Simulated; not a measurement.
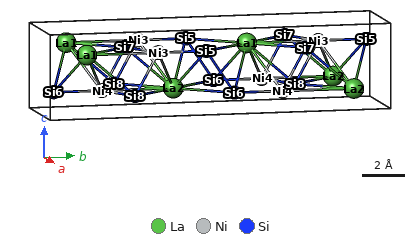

Figure 1. The structure as given in the input (ball-and-stick view of the cell 2 times as large as that of the calculation, set on its symmetry axes, seen slightly off an axis; atoms are numbered from 1 in the order of the input). An atom can appear more than once, as a periodic image.

# Run report: LaNiSi₂, single-point calculation

System: LaNiSi₂ (Cmcm, 8 atoms in the cell).
Method: DFT PBE, scalar-relativistic, plane waves, PAW, spin-polarised.

The structure derives from a Materials Project entry. Figures and captions count atoms from 1; the log counts them from 0 in places.

### Output
```
basis.fft_grid_basis auto: the FFT boxes are laid along the combinations [[1, 1, 0], [0, 1, 0], [0, 0, 1]] of the cell's own vectors, 4.244, 8.603 and 4.103 Å long. The dense box has 30×60×30 points. Along the cell's own vectors, as sized, it would have 60×60×30, 2.00 times as many. Of the 8 symmetry operations that the crystal satisfies within crystal.symmetry.tolerance (time reversal apart; of a slab, those that keep its plane) the dense box along the cell's own vectors carries 8, and the one as laid loses 4 of those. basis.fft_grid_basis: typed keeps the cell's own vectors: state it where this run's energies or levels are differenced outside the engine with another run's, or held beside a run that keeps those vectors.
La: projections on atomic orbitals take those of the free atom [Kr 4d10] 4f0 5s2 5p6 5d1 6s2, of charge +0.00 (hamiltonian.pseudopotentials.projection_atoms); the dataset's partial waves leave at most 1.9e-5 of an orbital's norm unspanned inside its sphere
Engine: dft, aarch64-unknown-linux-gnu
Pseudopotentials: kind: paw
Pseudopotential: La, paw, valence charge 11, recommended cutoff 420 eV (normal), La.paw
Pseudopotential: Ni, paw, valence charge 18, recommended cutoff 420 eV (normal), Ni.paw
Pseudopotential: Si, paw, valence charge 4, recommended cutoff 420 eV (normal), Si.paw
Functional definition: PBE
  parameter kappa = 0.804
  parameter beta = 0.06672455060314922
  exchange = pbe_x(kappa = kappa, mu = beta*pi^2/3)
  correlation = pbe_c(beta = beta)
Crystal: 8 atoms, lattice volume = 145.187 Å³
Basis set: ecut = 420 eV, 2821 PW (Γ), FFT grids on a1+a2, a2, a3, exchange–correlation on 60×120×60 points (8 copies of the dense FFT grid, shifted against one another)
Bands: 46, of which v1, the nominal top of the filled ones, is band 37 counted from 1 (36 counted from 0)
Symmetry: 8 space group operations
Space group: Cmcm (ITA 63), of the structure as read, at distance tolerance 5.3e-5 Å
Magnetic group: BNS 63.457 (UNI 555), of the structure as read, at distance tolerance 5.3e-5 Å
k-points: 21 of 64
Non-local potential: La, projectors of the file, l = 0: 3, l = 1: 2, l = 2: 2, l = 3: 3
Non-local potential: Ni, projectors of the file, l = 0: 3, l = 1: 2, l = 2: 3, l = 3: 1
Non-local potential: Si, projectors of the file, l = 0: 2, l = 1: 2, l = 2: 2
PAW form: soft (Blöchl's): semilocal exchange-correlation on the pseudo side does not see the compensation charge
PAW one-centre angular grid: La, 590 points (default); XC on 64 Gauss nodes
PAW one-centre angular grid: Ni, 590 points (default); XC on 64 Gauss nodes
PAW one-centre angular grid: Si, 110 points (default); XC on 64 Gauss nodes
Initial density: superposition of atomic densities (chi_scale 0.1, normalization cell, long waves kept (reshape's long-wave potential 0.16 eV rms))
Starting moments: Σ|m| = 1.6 μB on 2 of 8 sites
Initial wavefunctions: pseudopotential atomic-orbital guess
Functional: x = pbe(κ = 0.804, μ = 0.2195149727645171), c = pbe(β = 0.06672455060314922)
SCF iter   1: F=—  HF=-26732.129593 eV  |F-HF|=—  |Δ(HF+E_count)|=         —  Δρ=9.94e-2 (↑9.94e-2 ↓6.51e-2)  dr2=4.13e1  dr2_m=4.29e-1  M=0.630 μB ∫|m|=1.055 μB  β_m=0.30  ethr=3.10e-3  ⟨swp⟩=6.2  Hψ=7869  notcnv=0
preconditioner: auto → Kerker (q_TF=auto, 2.438 Å⁻¹)  [metal: Δε(μ)=0.023 eV  Ē_g=7.725 eV  σ=0.100 eV  W_gap=0.13  n_scr=44 (ndim 8)  ℏωp=22.6 eV  f_vac=0.000  D(μ)=4.76/eV (n_scr^D=44)]
spin=Collinear: Kerker preconditioning applied to the charge; magnetization (m = ρ↑ − ρ↓) channel mixes plain (no charge-response kernel on spin).
SCF iter   2: F=—  HF=-26731.960344 eV  |F-HF|=—  |Δ(HF+E_count)|=   1.69e-1  Δρ=1.02e-1 (↑4.32e-2 ↓1.02e-1)  dr2=2.15e1  dr2_m=1.24e0  M=0.110 μB ∫|m|=0.330 μB  β_m=0.30  ethr=3.10e-3  ⟨swp⟩=4.9  Hψ=5411  notcnv=0  defer=130
SCF iter   3: F=—  HF=-26729.632381 eV  |F-HF|=—  |Δ(HF+E_count)|=    2.33e0  Δρ=2.61e-2 (↑1.69e-2 ↓2.61e-2)  dr2=2.31e0  dr2_m=4.69e-1  M=0.164 μB ∫|m|=0.436 μB  β_m=0.30  ethr=3.10e-3  ⟨swp⟩=4.3  Hψ=4323  notcnv=0  defer=152
SCF iter   4: F=—  HF=-26729.589704 eV  |F-HF|=—  |Δ(HF+E_count)|=   4.27e-2  Δρ=3.18e-2 (↑3.18e-2 ↓5.26e-3)  dr2=1.45e0  dr2_m=2.68e-1  M=0.145 μB ∫|m|=0.404 μB  β_m=0.30  ethr=3.10e-3  ⟨swp⟩=3.2  Hψ=3577  notcnv=0  defer=152
SCF iter   5: F=—  HF=-26729.455363 eV  |F-HF|=—  |Δ(HF+E_count)|=   1.34e-1  Δρ=1.76e-2 (↑6.80e-3 ↓1.76e-2)  dr2=1.69e-1  dr2_m=1.93e-1  M=0.100 μB ∫|m|=0.308 μB  β_m=0.30  ethr=1.96e-3  ⟨swp⟩=3.1  Hψ=2843  notcnv=0  defer=152
SCF iter   6: F=—  HF=-26729.456896 eV  |F-HF|=—  |Δ(HF+E_count)|=   1.53e-3  Δρ=1.69e-2 (↑1.69e-2 ↓2.51e-3)  dr2=2.55e-1  dr2_m=1.21e-1  M=0.081 μB ∫|m|=0.271 μB  β_m=0.30  ethr=2.28e-4  ⟨swp⟩=2.9  Hψ=3245  notcnv=0  defer=147
SCF iter   7: F=—  HF=-26729.455977 eV  |F-HF|=—  |Δ(HF+E_count)|=   9.19e-4  Δρ=1.10e-2 (↑1.10e-2 ↓4.48e-3)  dr2=5.86e-2  dr2_m=7.94e-2  M=0.064 μB ∫|m|=0.224 μB  β_m=0.30  ethr=2.28e-4  ⟨swp⟩=2.0  Hψ=2297  notcnv=0  defer=147
Mixer restart at iter 7: flushing history
spin-set hold released at iteration 7 (site moments contracting): the magnetisation degrees of freedom join the quasi-Newton model from the next iteration; the mixer history was flushed
SCF iter   8: F=—  HF=-26729.458528 eV  |F-HF|=—  |Δ(HF+E_count)|=   2.55e-3  Δρ=7.68e-3 (↑4.91e-3 ↓7.68e-3)  dr2=6.61e-3  dr2_m=5.25e-2  M=0.053 μB ∫|m|=0.183 μB  β_m=0.49  ethr=7.92e-5  ⟨swp⟩=2.1  Hψ=2465  notcnv=0  defer=147
SCF iter   9: F=—  HF=-26729.467557 eV  |F-HF|=—  |Δ(HF+E_count)|=   9.03e-3  Δρ=8.86e-3 (↑8.86e-3 ↓5.18e-4)  dr2=9.46e-2  dr2_m=2.51e-2  M=0.036 μB ∫|m|=0.136 μB  β_m=0.52  ethr=8.94e-6  ⟨swp⟩=2.4  Hψ=3602  notcnv=0  defer=147
SCF iter  10: F=—  HF=-26729.465553 eV  |F-HF|=—  |Δ(HF+E_count)|=   2.00e-3  Δρ=3.18e-3 (↑8.81e-4 ↓3.18e-3)  dr2=1.78e-2  dr2_m=1.78e-3  M=0.011 μB ∫|m|=0.045 μB  β_m=0.69  ethr=8.94e-6  ⟨swp⟩=2.5  Hψ=3900  notcnv=0  defer=147
SCF iter  11: F=—  HF=-26729.464585 eV  |F-HF|=—  |Δ(HF+E_count)|=   9.67e-4  Δρ=4.88e-4 (↑6.16e-5 ↓4.88e-4)  dr2=2.43e-4  dr2_m=9.19e-5  M=0.003 μB ∫|m|=0.013 μB  β_m=0.79  ethr=8.94e-6  ⟨swp⟩=2.0  Hψ=2499  notcnv=0  defer=147
SCF iter  12: F=—  HF=-26729.464599 eV  |F-HF|=—  |Δ(HF+E_count)|=   1.41e-5  Δρ=1.14e-4 (↑1.14e-4 ↓3.97e-5)  dr2=2.82e-5  dr2_m=2.22e-6  M=0.001 μB ∫|m|=0.003 μB  β_m=0.89  ethr=3.29e-7  ⟨swp⟩=1.9  Hψ=2226  notcnv=0  defer=147
SCF iter  13: F=—  HF=-26729.464592 eV  |F-HF|=—  |Δ(HF+E_count)|=   7.33e-6  Δρ=5.22e-5 (↑5.22e-5 ↓3.22e-5)  dr2=8.75e-6  dr2_m=1.73e-7  M=0.000 μB ∫|m|=0.001 μB  β_m=0.85  ethr=3.81e-8  ⟨swp⟩=1.2  Hψ=1871  notcnv=0  defer=147
SCF iter  14: F=—  HF=-26729.464592 eV  |F-HF|=—  |Δ(HF+E_count)|=   4.12e-7  Δρ=7.60e-6 (↑7.60e-6 ↓3.38e-6)  dr2=1.55e-7  dr2_m=1.47e-8  M=0.000 μB ∫|m|=0.000 μB  β_m=0.80  ethr=1.18e-8  ⟨swp⟩=1.7  Hψ=2098  notcnv=0  defer=147
iter 15 did not close the SCF: its close was put off for a magnetic moment that had not settled (scf_convergence_deferred on its scf_iter line)
SCF iter  15: F=-26729.464592 eV  HF=-26729.464592 eV  |F-HF|=2.43e-9  |Δ(HF+E_count)|=   7.87e-9  Δρ=1.05e-6 (↑7.72e-7 ↓1.05e-6)  dr2=5.55e-9  dr2_m=3.21e-10  M=0.000 μB ∫|m|=0.000 μB  β_m=0.90  ethr=1.35e-10  ⟨swp⟩=14.7  Hψ=10232  notcnv=0
iter 16 did not close the SCF: its close was put off for a magnetic moment that had not settled (scf_convergence_deferred on its scf_iter line)
SCF iter  16: F=-26729.464592 eV  HF=-26729.464592 eV  |F-HF|=1.89e-10  |Δ(HF+E_count)|=  5.82e-11  Δρ=4.26e-7 (↑4.26e-7 ↓2.01e-7)  dr2=3.84e-10  dr2_m=9.48e-11  M=-0.000 μB ∫|m|=0.000 μB  β_m=0.95  ethr=7.49e-12  ⟨swp⟩=1.5  Hψ=5027  notcnv=0
SCF iter  17: F=-26729.464592 eV  HF=-26729.464592 eV  |F-HF|=7.64e-11  |Δ(HF+E_count)|=  4.37e-11  Δρ=1.54e-7 (↑1.06e-7 ↓1.54e-7)  dr2=8.74e-11  dr2_m=4.47e-12  M=-0.000 μB ∫|m|=0.000 μB  ethr=1.00e-12  ⟨swp⟩=1.0  Hψ=4809  notcnv=0
WARN: the starting moments were not kept: the SCF closed with an absolute magnetisation of 6.7e-6 μB, where they sum to 1.6 μB in size (2 sites). That is at most 0.1 of that sum. Measured as dr2_m measures the in/out step, that magnetisation stands 4.8e-12 eV from none, at or under the dr2_threshold of 1.0e-7 eV: it is no larger than a step whose dr2_m would equal this threshold. The system may hold no moment; this SCF shows only that its start led to no more than that. To try another start: raise the starting moments (crystal.atoms[].spin, magnetization.per_species, magnetization.initial_magnetization, or on a non-collinear deck that types none of these the spinor_matrix: blocks that start its atoms; where the total moment is fixed, keep their sum and leave initial_magnetization as it is; typed ones take the place of any that the run laid by itself, positive ones on a crystal's lanthanoids without a Hubbard term where scf.initial_density.shell_occupations: [] is typed) or, if the notice of its spin-set hold's release reads "site moments contracting" or "site moments show no strong build", lengthen the hold (scf.mixing.spin_hold: { on: { confirm: 4 } }). Each may lead to a state that holds a moment. A second SCF, from the converged charge density, with the starting moments and any scf.initial_density.shell_occupations laid on it anew, would have followed, and was not run: the deck does not ask for one (magnetization.retry_lost_moments is false, the default). To let it run, set magnetization.retry_lost_moments: true and run the deck again, where that key's refused combinations let it; where memory then withholds it, that run's warning says so.
SCF 1 converged in 17 iterations: F = -26729.464592 eV  dr2 = 8.74e-11
  greatest PAW one-centre occupation: 1.000 electrons in one spin orbital (limit 2), on the Ni atom at site 3 (counted from 0), in its partial waves of l = 1
```

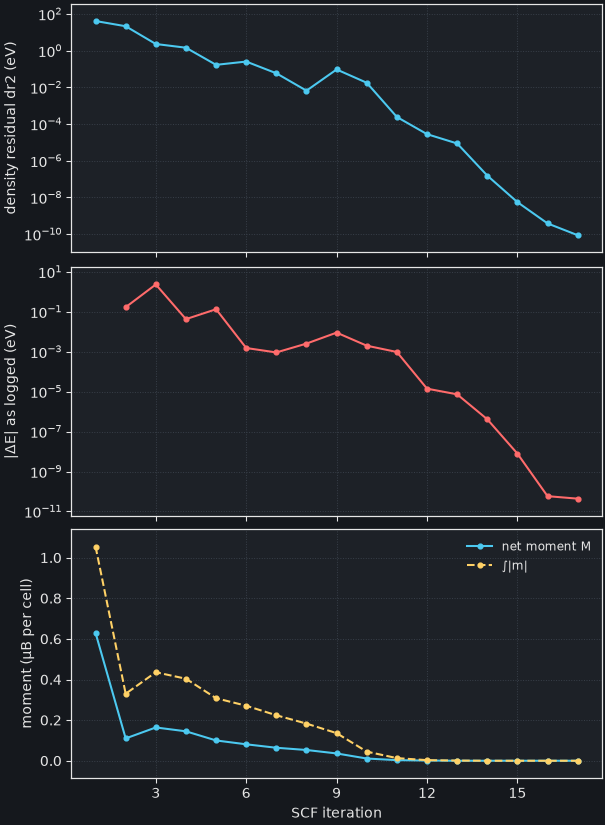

Figure 2. Convergence of the self-consistent field: density residual dr2, size of the energy change and magnetic moment against the SCF iteration. The residual comes down, with one marked jump up, by a factor of about 15, at step 9. The net moment goes from 0.6 to 0.0 μB per cell, and ∫|m| falls to zero.

```
SCF converged after 17 iterations
Magnetization: -0.0000 μB (37.0000 up, 37.0000 down)
Absolute magnetization: 0.0000 μB (∫|ρ↑−ρ↓|, with the PAW one-centre terms)
Spin contamination: 0.0000 ħ² per cell (⟨S²⟩ above its minimum at these occupations)
Per-site moments (μB) at R_I (Å): [(-3.0143578164525527e-7, 1.2925065169419627), (-3.014357812477483e-7, 1.2925065169419627), (-5.844366466870107e-7, 0.966498286599485), (-5.844366469162614e-7, 0.966498286599485), (5.66095422467719e-8, 0.9711833342823045), (5.660954215773792e-8, 0.9711833342823045), (7.920018799368656e-8, 0.966498286599485), (7.920018806711012e-8, 0.966498286599485)]
Free energy (F): -26729.464592 eV
Harris-Foulkes:  -26729.464592 eV  (|F-HF|=7.64e-11)
Internal energy: -26729.453461 eV  (E = F + TS)
E sigma→0 (E₀):  -26729.459026 eV
Entropy (-TS):   -0.011131 eV (-1.391 meV/atom)
Fermi energy:    12.149455 eV
--- Per-component energies (eV) ---
  E_band       = -735.144669
  E_kinetic    = 1119.715700
  E_local      = -11805.847889  (includes V_loc(G=0)·N_el)
  E_nonlocal   = 1558.954269
  E_hartree    = 5143.452019
  E_xc         = -675.079969
  E_vxc        = -709.035626  (∫ρ·V_xc dr)
  E_paw        = -16141.696583  (= ΣΔE_a)
  E_vpaw       = -1185.837369  (= ΣTr[D̂ρ^β])
  E_aug_tail   = 0.001001  (compensation charges beyond the density's cutoff)
  E_ewald      = -5928.952009
  E_smearing   = -0.011131  (= −TS)
  E_closure    = 0.000000  (closes the sum)
  Σ components = -26729.464592   (vs F -26729.464592, Δ=0.00e0)
--- Forces (eV/Å), atoms counted from 1 ---
  atom   1  La     0.00000000    -0.04685597     0.00000000
  atom   2  La    -0.00000000     0.04685597    -0.00000000
  atom   3  Ni     0.00000000     0.05516607     0.00000000
  atom   4  Ni    -0.00000000    -0.05516607    -0.00000000
  atom   5  Si    -0.00000000     0.07396570     0.00000000
  atom   6  Si     0.00000000    -0.07396570    -0.00000000
  atom   7  Si    -0.00000000     0.07355806    -0.00000000
  atom   8  Si     0.00000000    -0.07355806     0.00000000
  max |Σ_I F_I| component: 4.16e-17 eV/Å
--- Stress (GPa, compression-positive) ---
       -0.642955       0.000000      -0.000000
        0.000000      -0.773829      -0.000000
       -0.000000      -0.000000       1.128984
  P = ⅓ Tr σ = -0.0959 GPa (-0.959 kbar)
--- Band table (eV; the first three rows and the last of 42) ---
  k-point 0 ↑: bands = ["-91.1659", "-91.1659", "-51.5789", "-51.5785", "-51.5545", "-51.5541", "-51.5533", "-51.5528", "-19.7904", "-19.7651", "-4.0534", "-3.5961", "-3.5335", "-3.4837", "-3.4353", "-3.3613", "1.5817", "3.1503", "5.7118", "6.5811", "8.0010", "8.1234", "8.4134", "8.8525", "9.4952", "9.7994", "9.9065", "9.9991", "10.0071", "10.2094", "10.3271", "10.5640", "11.1573", "11.1630", "11.4280", "11.8192", "12.2611", "12.3211", "13.8517", "13.8613", "14.0211", "14.0528", "14.1227", "14.4448", "14.5976", "14.6384"]
  k-point 1 ↑: bands = ["-91.1659", "-91.1659", "-51.5788", "-51.5785", "-51.5546", "-51.5543", "-51.5532", "-51.5528", "-19.7735", "-19.7555", "-3.9473", "-3.7221", "-3.6320", "-3.5697", "-3.5004", "-3.4649", "2.2046", "3.4903", "5.4806", "5.9967", "7.4344", "8.2500", "8.7289", "9.0748", "9.2404", "9.4839", "9.4915", "9.8387", "9.8895", "10.2816", "10.4316", "10.6457", "10.8175", "10.9330", "11.5934", "11.9026", "12.7329", "12.8346", "13.1794", "13.3339", "13.4495", "13.9206", "14.2330", "14.5206", "14.6459", "14.6747"]
  k-point 2 ↑: bands = ["-91.1659", "-91.1659", "-51.5787", "-51.5787", "-51.5546", "-51.5546", "-51.5529", "-51.5529", "-19.7512", "-19.7512", "-3.9294", "-3.9294", "-3.6942", "-3.6942", "-3.4564", "-3.4564", "3.6794", "3.6794", "4.5997", "4.5997", "8.4563", "8.4563", "8.8665", "8.8665", "9.1594", "9.1594", "9.8424", "9.8424", "9.9059", "9.9059", "10.0227", "10.0227", "10.9377", "10.9377", "11.7079", "11.7079", "12.2666", "12.2666", "12.9198", "12.9198", "13.9912", "13.9912", "14.4464", "14.4464", "14.7116", "14.7116"]
  k-point 20 ↓: bands = ["-91.1659", "-91.1659", "-51.5787", "-51.5787", "-51.5546", "-51.5546", "-51.5529", "-51.5529", "-19.7512", "-19.7512", "-3.9732", "-3.9732", "-3.6444", "-3.6444", "-3.4564", "-3.4564", "3.6264", "3.6264", "4.6203", "4.6203", "8.5717", "8.5717", "8.8336", "8.8336", "9.3120", "9.3120", "9.6782", "9.6782", "10.0510", "10.0510", "10.1020", "10.1020", "10.8749", "10.8749", "10.9731", "10.9731", "12.5296", "12.5296", "13.2184", "13.2184", "13.7980", "13.7980", "14.7199", "14.7199", "14.7489", "14.7489"]
--- Löwdin populations: 8 sites ---
  site symbol       q [e]    m [muB]
     0     La     10.9654    -0.0000
     1     La     10.9654    -0.0000
     2     Ni     17.4563    -0.0000
     3     Ni     17.4563    -0.0000
     4     Si      4.1310     0.0000
     5     Si      4.1310     0.0000
     6     Si      4.1750     0.0000
     7     Si      4.1750     0.0000
  spilling = 0.007361 (of n_electrons = 74.000000)
```

### File populations.tsv
```
# site	symbol	l	j	q_up	q_dn
# orbitals = lowdin
# n_electrons = 74.000000
# spilling = 0.007361
# projection_atom_La: [Kr 4d10] 4f0 5s2 5p6 5d1 6s2
0	La	0_5S	-	0.965484	0.965484
0	La	0_6S	-	0.210751	0.210751
0	La	1_5P	-	2.978333	2.978333
0	La	2_5D	-	1.225160	1.225161
0	La	3_4F	-	0.102959	0.102959
1	La	0_5S	-	0.965484	0.965484
1	La	0_6S	-	0.210751	0.210751
1	La	1_5P	-	2.978333	2.978333
1	La	2_5D	-	1.225160	1.225161
1	La	3_4F	-	0.102959	0.102959
2	Ni	0_3S	-	0.993415	0.993415
2	Ni	0_4S	-	0.287312	0.287311
2	Ni	1_3P	-	2.997237	2.997237
2	Ni	2_3D	-	4.450180	4.450181
3	Ni	0_3S	-	0.993415	0.993415
3	Ni	0_4S	-	0.287312	0.287311
3	Ni	1_3P	-	2.997237	2.997237
3	Ni	2_3D	-	4.450180	4.450181
4	Si	0_3S	-	0.632640	0.632640
4	Si	1_3P	-	1.432838	1.432838
5	Si	0_3S	-	0.632640	0.632640
5	Si	1_3P	-	1.432838	1.432838
6	Si	0_3S	-	0.661208	0.661208
6	Si	1_3P	-	1.426301	1.426301
7	Si	0_3S	-	0.661208	0.661208
7	Si	1_3P	-	1.426301	1.426301
```

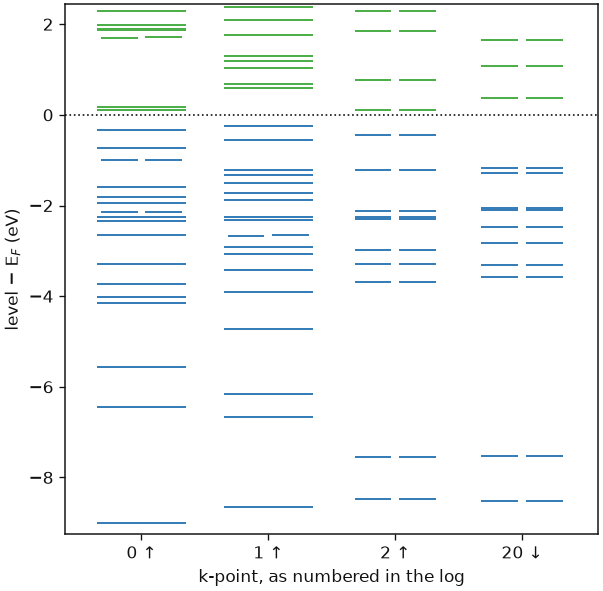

Figure 3. Kohn–Sham levels near the Fermi level (dotted) at the few k-points that the log prints; levels within 0.02 eV of each other stand side by side. The system is metallic on the full mesh.

This output came from the following input.

### Input file
```yaml
crystal:
  lattice:
    - [2.12192894, -8.33717076, 0.0]
    - [2.12192894, 8.33717076, 0.0]
    - [0.0, 0.0, 4.10343239]
  atoms:
    - { symbol: La, position: [0.89211631, 0.10788369, 0.75] }
    - { symbol: La, position: [0.10788369, 0.89211631, 0.25] }
    - { symbol: Ni, position: [0.68223298, 0.31776702, 0.75], spin: 0.8 }
    - { symbol: Ni, position: [0.31776702, 0.68223298, 0.25], spin: 0.8 }
    - { symbol: Si, position: [0.54103497, 0.45896503, 0.75] }
    - { symbol: Si, position: [0.45896503, 0.54103497, 0.25] }
    - { symbol: Si, position: [0.24990986, 0.75009014, 0.75] }
    - { symbol: Si, position: [0.75009014, 0.24990986, 0.25] }
basis:
  ecutwfc: 420
kpoints:
  mp_grid: { grid: [4, 4, 4] }
hamiltonian:
  xc: pbe
scf:
  occupations: { method: gaussian, width: 0.1 }
  lower_state_search: "off"
output:
  forces: true
  stress: true
  eigenvalues: true
  populations: true
magnetization:
  spin_polarized: true
```

Launch command:
```bash
dft run input.yaml --threads 8 --pin off --max-ram 14336MiB --backend cpu --events-out ev --progress --plain --runs-dir out
```

### Summary

```csv
quantity,value
outcome,converged
space group (tolerance 0.01 Å),Cmcm (63)
electrons treated,74
free energy,−26729.4646 eV
Fermi energy,12.149 eV
gap on the k-point mesh,none (metallic)
net moment of the cell,0.00 μB
integrated absolute moment,0.00 μB
pressure,−0.10 GPa
largest force (length of the vector),0.074 eV/Å
hardware,"8 threads of Arm Neoverse N1, 24 GiB of memory available, shared host"
wall time,11 s (CPU time 76 s)
peak memory,0.83 GiB
```

### Remarks

The electronic state found may not be the lowest one. Warnings of the run: some starting moments were not kept.
